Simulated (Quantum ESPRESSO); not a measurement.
# BN (P6_3/mmc): a volume series of phonon spectra, part 2 of 9

Wanted: mode Grüneisen parameters of BN and a free-energy fit over volumes.

Measurements to reproduce:
- volume expansion coefficient 39.6 1e-6/K near room temperature (given in “Anisotropic thermo-mechanical response of layered hexagonal boron nitride and black phosphorus: application as a simultaneous pressure and temperature sensor”, 2023, arxiv:2307.07533)

Quantum ESPRESSO 7.5; DFT LDA, scalar-relativistic, plane waves, GBRV ultrasoft pseudopotentials.

So far. Step 2 (Probe on a coarse mesh): The start is under -2.1 GPa at this level and looks like an insulator or semiconductor on this mesh.

The database entry behind the starting cell differs from later determinations by our own check (about 0.3 % short, minor phase), so it need not match the best structure at ambient conditions.

## Step 3: Relaxation

Phonons are second derivatives about a minimum, so cell and atoms are relaxed first, inside the symmetry of the start.

relax.in

```
&control
   calculation = 'vc-relax'
   prefix = 'x'
   outdir = './tmp'
   pseudo_dir = './pseudo'
   tprnfor = .true.
   tstress = .true.
   forc_conv_thr = 2.0d-05
   etot_conv_thr = 1.0d-07
   nstep = 40
/
&system
   ibrav = 0
   nat = 4
   ntyp = 2
   ecutwfc = 45.0
   ecutrho = 270.0
   occupations = 'fixed'
   nbnd = 10
/
&electrons
   conv_thr = 1.0d-11
   mixing_beta = 0.7
   electron_maxstep = 100
/
&ions
/
&cell
   press_conv_thr = 0.1
/
ATOMIC_SPECIES
 B      10.8100  B.upf
 N      14.0070  N.upf
CELL_PARAMETERS angstrom
     2.498240000    0.000000000    0.000000000
    -1.249120000    2.163539305    0.000000000
     0.000000000    0.000000000    6.635700000
ATOMIC_POSITIONS crystal
 B      0.333333333   0.666666667   0.250000000
 B      0.666666667   0.333333333   0.750000000
 N      0.333333333   0.666666667   0.750000000
 N      0.666666667   0.333333333   0.250000000
K_POINTS automatic
 12 12 4 0 0 0
```

Launch:

```bash
$ OMP_NUM_THREADS=1 mpirun -n 8 pw.x -nk 8 -in relax.in > relax.out
```

The log of the run:

```text
[banner, memory and clock lines left out]
Program PWSCF v.7.5

     Message from routine setup:
     using ibrav=0 with symmetry is DISCOURAGED, use correct ibrav instead

     G-vector sticks info

     bravais-lattice index     =            0
     lattice parameter (alat)  =       4.7210  a.u.
     unit-cell volume          =     242.0373 (a.u.)^3
     number of atoms/cell      =            4
     number of atomic types    =            2
     number of electrons       =        16.00
     number of Kohn-Sham states=           10
     kinetic-energy cutoff     =      45.0000  Ry
     charge density cutoff     =     270.0000  Ry
     scf convergence threshold =      1.0E-11
     mixing beta               =       0.7000
     number of iterations used =            8  plain     mixing
     energy convergence thresh.=      1.0E-07
     force convergence thresh. =      2.0E-05
     press convergence thresh. =      1.0E-01
     Exchange-correlation= SLA  PZ   NOGX NOGC
                           (   1   1   0   0   0   0   0)
     nstep                     =           40

     celldm(1)=   4.720989  celldm(2)=   0.000000  celldm(3)=   0.000000
     celldm(4)=   0.000000  celldm(5)=   0.000000  celldm(6)=   0.000000

     crystal axes: (cart. coord. in units of alat)
               a(1) = (   1.000000   0.000000   0.000000 )
               a(2) = (  -0.500000   0.866025   0.000000 )
               a(3) = (   0.000000   0.000000   2.656150 )

     reciprocal axes: (cart. coord. in units 2 pi/alat)
               b(1) = (  1.000000  0.577350 -0.000000 )
               b(2) = (  0.000000  1.154701  0.000000 )
               b(3) = (  0.000000 -0.000000  0.376485 )

     PseudoPot. # 1 for B  read from file:
     ./pseudo/B.upf
     Pseudo is Ultrasoft + core correction, Zval =  3.0
     Using radial grid of  781 points,  4 beta functions with:
                l(1) =   0
                l(2) =   0
                l(3) =   1
                l(4) =   1
     Q(r) pseudized with  8 coefficients,  rinner =    1.100   1.100   1.100

     PseudoPot. # 2 for N  read from file:
     ./pseudo/N.upf
     Pseudo is Ultrasoft + core correction, Zval =  5.0
     Using radial grid of  729 points,  4 beta functions with:
                l(1) =   0
                l(2) =   0
                l(3) =   1
                l(4) =   1
     Q(r) pseudized with  8 coefficients,  rinner =    0.900   0.900   0.900

     atomic species   valence    mass     pseudopotential
     B                 3.00    10.81000     B ( 1.00)
     N                 5.00    14.00700     N ( 1.00)

     24 Sym. Ops., with inversion, found (12 have fractional translation)

   Cartesian axes

     site n.     atom                  positions (alat units)
         1        B      tau(   1) = (  -0.0000000   0.5773503   0.6640375  )
         2        B      tau(   2) = (   0.5000000   0.2886751   1.9921124  )
         3        N      tau(   3) = (  -0.0000000   0.5773503   1.9921124  )
         4        N      tau(   4) = (   0.5000000   0.2886751   0.6640375  )

     number of k points=    57
                       cart. coord. in units 2pi/alat
        k(    1) = (   0.0000000   0.0000000   0.0000000), wk =   0.0034722
        k(    2) = (   0.0000000   0.0000000   0.0941212), wk =   0.0069444
        k(    3) = (   0.0000000   0.0000000  -0.1882424), wk =   0.0034722
        k(    4) = (   0.0000000   0.0962250   0.0000000), wk =   0.0208333
        k(    5) = (   0.0000000   0.0962250   0.0941212), wk =   0.0416667
        k(    6) = (   0.0000000   0.0962250  -0.1882424), wk =   0.0208333
        k(    7) = (   0.0000000   0.1924501   0.0000000), wk =   0.0208333
        k(    8) = (   0.0000000   0.1924501   0.0941212), wk =   0.0416667
        k(    9) = (   0.0000000   0.1924501  -0.1882424), wk =   0.0208333
        k(   10) = (   0.0000000   0.2886751   0.0000000), wk =   0.0208333
        k(   11) = (   0.0000000   0.2886751   0.0941212), wk =   0.0416667
        k(   12) = (   0.0000000   0.2886751  -0.1882424), wk =   0.0208333
        k(   13) = (   0.0000000   0.3849002   0.0000000), wk =   0.0208333
        k(   14) = (   0.0000000   0.3849002   0.0941212), wk =   0.0416667
        k(   15) = (   0.0000000   0.3849002  -0.1882424), wk =   0.0208333
        k(   16) = (   0.0000000   0.4811252   0.0000000), wk =   0.0208333
[...]
Dense  grid:    18101 G-vectors     FFT dimensions: (  25,  25,  72)

     Smooth grid:     9887 G-vectors     FFT dimensions: (  24,  24,  54)

     Initial potential from superposition of free atoms

     starting charge      15.9995, renormalised to      16.0000
     Starting wfcs are   16 randomized atomic wfcs

     per-process dynamical memory:    17.1 Mb

     Self-consistent Calculation

     iteration #  1     ecut=    45.00 Ry     beta= 0.70
     Davidson diagonalization with overlap
     ethr =  1.00E-02,  avg # of iterations =  2.3

     total energy              =     -53.18953713 Ry
     estimated scf accuracy    <       0.80050152 Ry

     iteration #  2     ecut=    45.00 Ry     beta= 0.70
     Davidson diagonalization with overlap
     ethr =  5.00E-03,  avg # of iterations =  2.1

     total energy              =     -53.40578775 Ry
     estimated scf accuracy    <       0.36302596 Ry

     iteration #  3     ecut=    45.00 Ry     beta= 0.70
     Davidson diagonalization with overlap
     ethr =  2.27E-03,  avg # of iterations =  1.9

     total energy              =     -53.46546086 Ry
     estimated scf accuracy    <       0.00339172 Ry

     iteration #  4     ecut=    45.00 Ry     beta= 0.70
     Davidson diagonalization with overlap
     ethr =  2.12E-05,  avg # of iterations =  3.7

     total energy              =     -53.46764278 Ry
     estimated scf accuracy    <       0.00198794 Ry

     iteration #  5     ecut=    45.00 Ry     beta= 0.70
     Davidson diagonalization with overlap
     ethr =  1.24E-05,  avg # of iterations =  2.1

     total energy              =     -53.46804414 Ry
     estimated scf accuracy    <       0.00003399 Ry

     iteration #  6     ecut=    45.00 Ry     beta= 0.70
     Davidson diagonalization with overlap
     ethr =  2.12E-07,  avg # of iterations =  2.6

     total energy              =     -53.46804436 Ry
     estimated scf accuracy    <       0.00001382 Ry

     iteration #  7     ecut=    45.00 Ry     beta= 0.70
     Davidson diagonalization with overlap
     ethr =  8.64E-08,  avg # of iterations =  2.0

     total energy              =     -53.46804598 Ry
     estimated scf accuracy    <       0.00000031 Ry

     iteration #  8     ecut=    45.00 Ry     beta= 0.70
[...]
k(   50) = (   0.2506325   0.4341082   0.0966229), wk =   0.0416667
        k(   51) = (   0.2506325   0.4341082  -0.1932458), wk =   0.0208333
        k(   52) = (   0.2506325   0.5305767   0.0000000), wk =   0.0416667
        k(   53) = (   0.2506325   0.5305767   0.0966229), wk =   0.0833333
        k(   54) = (   0.2506325   0.5305767  -0.1932458), wk =   0.0416667
        k(   55) = (   0.3341767   0.5788110   0.0000000), wk =   0.0069444
        k(   56) = (   0.3341767   0.5788110   0.0966229), wk =   0.0138889
        k(   57) = (   0.3341767   0.5788110  -0.1932458), wk =   0.0069444

     Dense  grid:    17655 G-vectors     FFT dimensions: (  25,  25,  64)

     Smooth grid:     9491 G-vectors     FFT dimensions: (  24,  24,  54)

     Initial potential from superposition of free atoms

     starting charge      15.9995, renormalised to      16.0000
     Starting wfcs are   16 randomized atomic wfcs

     per-process dynamical memory:    16.7 Mb

     Self-consistent Calculation

[...]
total energy              =     -53.46823415 Ry
[...]
iteration #  6     ecut=    45.00 Ry     beta= 0.70
     Davidson diagonalization with overlap
     ethr =  3.42E-07,  avg # of iterations =  1.8

     total energy              =     -53.46823643 Ry
     estimated scf accuracy    <       0.00000658 Ry

     iteration #  7     ecut=    45.00 Ry     beta= 0.70
     Davidson diagonalization with overlap
     ethr =  4.11E-08,  avg # of iterations =  2.0

     total energy              =     -53.46823791 Ry
     estimated scf accuracy    <       0.00000002 Ry

     iteration #  8     ecut=    45.00 Ry     beta= 0.70
     Davidson diagonalization with overlap
     ethr =  1.27E-10,  avg # of iterations =  3.5

     total energy              =     -53.46823794 Ry
     estimated scf accuracy    <          5.3E-09 Ry

     iteration #  9     ecut=    45.00 Ry     beta= 0.70
     Davidson diagonalization with overlap
     ethr =  3.28E-11,  avg # of iterations =  1.4

     total energy              =     -53.46823794 Ry
     estimated scf accuracy    <          7.3E-10 Ry

     iteration # 10     ecut=    45.00 Ry     beta= 0.70
     Davidson diagonalization with overlap
     ethr =  4.53E-12,  avg # of iterations =  2.2

     total energy              =     -53.46823794 Ry
     estimated scf accuracy    <          7.5E-11 Ry

     iteration # 11     ecut=    45.00 Ry     beta= 0.70
     Davidson diagonalization with overlap
     ethr =  4.70E-13,  avg # of iterations =  1.1

     total energy              =     -53.46823794 Ry
     estimated scf accuracy    <          1.5E-11 Ry

     iteration # 12     ecut=    45.00 Ry     beta= 0.70
     Davidson diagonalization with overlap
     ethr =  1.00E-13,  avg # of iterations =  1.3

     total energy              =     -53.46823794 Ry
     estimated scf accuracy    <          5.8E-12 Ry

     iteration # 13     ecut=    45.00 Ry     beta= 0.70
     Davidson diagonalization with overlap
     ethr =  1.00E-13,  avg # of iterations =  2.0

     End of self-consistent calculation

[...]
k =-0.0000-0.0000 0.0966 (  1160 PWs)   bands (ev):

[...]
k =-0.0000 0.0965-0.1932 (  1180 PWs)   bands (ev):

[...]
k =-0.0000 0.1929 0.0000 (  1173 PWs)   bands (ev):

[...]
k =-0.0000 0.1929 0.0966 (  1182 PWs)   bands (ev):

[...]
k =-0.0000 0.1929-0.1932 (  1186 PWs)   bands (ev):

[...]
k =-0.0000 0.2894 0.0000 (  1183 PWs)   bands (ev):

[...]
k =-0.0000 0.2894 0.0966 (  1191 PWs)   bands (ev):

[...]
k =-0.0000 0.2894-0.1932 (  1192 PWs)   bands (ev):

[...]
k =-0.0000 0.3859 0.0000 (  1189 PWs)   bands (ev):

[...]
k =-0.0000 0.3859 0.0966 (  1196 PWs)   bands (ev):

[...]
k =-0.0000 0.3859-0.1932 (  1202 PWs)   bands (ev):

[...]
k =-0.0000 0.4823 0.0000 (  1196 PWs)   bands (ev):

[...]
k =-0.0000 0.4823 0.0966 (  1201 PWs)   bands (ev):

[...]
k =-0.0000 0.4823-0.1932 (  1192 PWs)   bands (ev):

[...]
k = 0.0000-0.5788-0.0000 (  1206 PWs)   bands (ev):

[...]
k = 0.0000-0.5788 0.0966 (  1210 PWs)   bands (ev):

[...]
k = 0.0000-0.5788-0.1932 (  1192 PWs)   bands (ev):

[...]
k = 0.0835 0.5306-0.1932 (  1192 PWs)   bands (ev):

[...]
k = 0.1671 0.2894-0.1932 (  1206 PWs)   bands (ev):

[...]
k = 0.1671 0.3859-0.1932 (  1202 PWs)   bands (ev):

[...]
k = 0.1671 0.4823-0.1932 (  1200 PWs)   bands (ev):

[...]
k = 0.1671 0.5788 0.0000 (  1203 PWs)   bands (ev):

[...]
k = 0.1671 0.5788 0.0966 (  1200 PWs)   bands (ev):

[...]
k = 0.1671 0.5788-0.1932 (  1206 PWs)   bands (ev):

[...]
k = 0.2506 0.4341 0.0000 (  1195 PWs)   bands (ev):

[...]
k = 0.2506 0.4341 0.0966 (  1201 PWs)   bands (ev):

    -9.7206  -9.5883  -2.7964  -2.7629  -1.0454  -1.0066   3.1018   4.2021
    10.2708  10.8053

          k = 0.2506 0.4341-0.1932 (  1210 PWs)   bands (ev):

    -9.6552  -9.6552  -2.7817  -2.7817  -1.0302  -1.0302   3.6458   3.6458
    10.4454  10.4454

          k = 0.2506 0.5306 0.0000 (  1213 PWs)   bands (ev):

    -9.1624  -9.0750  -3.4004  -3.2756  -1.6480  -1.5796   3.9749   4.8530
     9.5179  10.1630

          k = 0.2506 0.5306 0.0966 (  1208 PWs)   bands (ev):

    -9.1495  -9.0877  -3.3842  -3.2961  -1.6424  -1.5938   4.1330   4.7663
     9.4734   9.9472

          k = 0.2506 0.5306-0.1932 (  1210 PWs)   bands (ev):

    -9.1185  -9.1185  -3.3423  -3.3423  -1.6224  -1.6224   4.4845   4.4845
     9.5861   9.5861

          k = 0.3342 0.5788 0.0000 (  1197 PWs)   bands (ev):

    -8.9123  -8.9123  -3.3036  -3.0991  -2.2299  -2.2299   4.7082   4.7082
     9.6512   9.6512

          k = 0.3342 0.5788 0.0966 (  1215 PWs)   bands (ev):

    -8.9120  -8.9120  -3.2746  -3.1300  -2.2356  -2.2356   4.7658   4.7658
     9.5037   9.5037

          k = 0.3342 0.5788-0.1932 (  1212 PWs)   bands (ev):

    -8.9117  -8.9117  -3.2031  -3.2031  -2.2413  -2.2413   4.8257   4.8257
     9.3585   9.3585

     highest occupied, lowest unoccupied level (ev):     4.8530    8.8965

!    total energy              =     -53.46823794 Ry
     estimated scf accuracy    <          9.9E-14 Ry

     The total energy is the sum of the following terms:
     one-electron contribution =     -14.35839702 Ry
     hartree contribution      =      15.59528338 Ry
     xc contribution           =     -16.84637777 Ry
     ewald contribution        =     -37.85874652 Ry

     convergence has been achieved in  13 iterations

     Forces acting on atoms (cartesian axes, Ry/au):

     atom    1 type  1   force =     0.00000000    0.00000000   -0.00000000
     atom    2 type  1   force =    -0.00000000   -0.00000000   -0.00000000
     atom    3 type  2   force =    -0.00000000   -0.00000000   -0.00000000
     atom    4 type  2   force =    -0.00000000    0.00000000    0.00000000

     Total force =     0.000000     Total SCF correction =     0.000000

     Computing stress (Cartesian axis) and pressure

          total   stress  (Ry/bohr**3)                   (kbar)     P=        0.35
   0.00000189  -0.00000000  -0.00000000            0.28       -0.00       -0.00
   0.00000000   0.00000189  -0.00000000            0.00        0.28       -0.00
  -0.00000000  -0.00000000   0.00000334           -0.00       -0.00        0.49

     XML data file, charge density, pseudopotentials, collected wavefunctions
```

It took 25 s on 8 MPI ranks of Arm Neoverse V1, shared host; 3.3 min of CPU time.

The steps of the relaxation:

```
step  energy less that of the first step (eV)  largest force (eV/Å)  volume (Å³)
   1                                   0.0000                0.0000        35.87
   2                                  -0.0005                0.0000        35.49
   3                                  -0.0018                0.0000        35.62
   4                                  -0.0019                0.0000        35.59
   5                                  -0.0021                0.0000        35.55
   6                                  -0.0023                0.0000        35.49
   7                                  -0.0026                0.0000        35.39
   8                                  -0.0029                0.0000        35.24
   9                                  -0.0032                0.0000        35.02
  10                                  -0.0034                0.0000        34.73
  11                                  -0.0034                0.0000        34.76
  12                                  -0.0034                0.0000        34.76
  13                                  -0.0026                0.0000        34.76
```

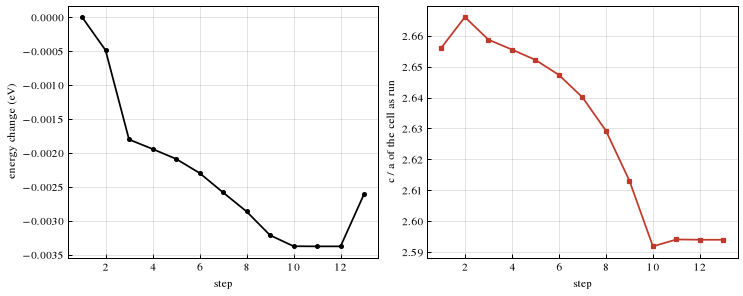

Energy and cell shape along the relaxation.

```
conventional cell, symmetrised  before  after  change
                         a (Å)   2.498  2.492  -0.3 %
                         b (Å)   2.498  2.492  -0.3 %
                         c (Å)   6.636  6.464  -2.6 %
              volume (Å³/atom)    8.97   8.69  -3.1 %
```

Numbers from this step:

| Property | Result |
| --- | --- |
| volume per atom | 8.690 Å³ |
| pressure | 0.035 GPa |
| gap on the k-mesh | 4.043 eV |

After the last step pw.x solved the final cell once more on a basis chosen for it, which moves the energy without moving the atoms.

(Part 2 of 9 ends here.)

[Logs are printed without paths, hosts, clocks, repeated set-up lines and the standing remarks that a program may print on its own settings, such as how far it seeks lower states.]

[Hosts, paths, dates, database ids (printed as entryN), source tags and the programs' standing remarks are cut or masked in the printed files.]

[A step with changed settings may run another functional than the one named; its input shows which.]

[Of the runs on displaced cells, only some may be shown.]
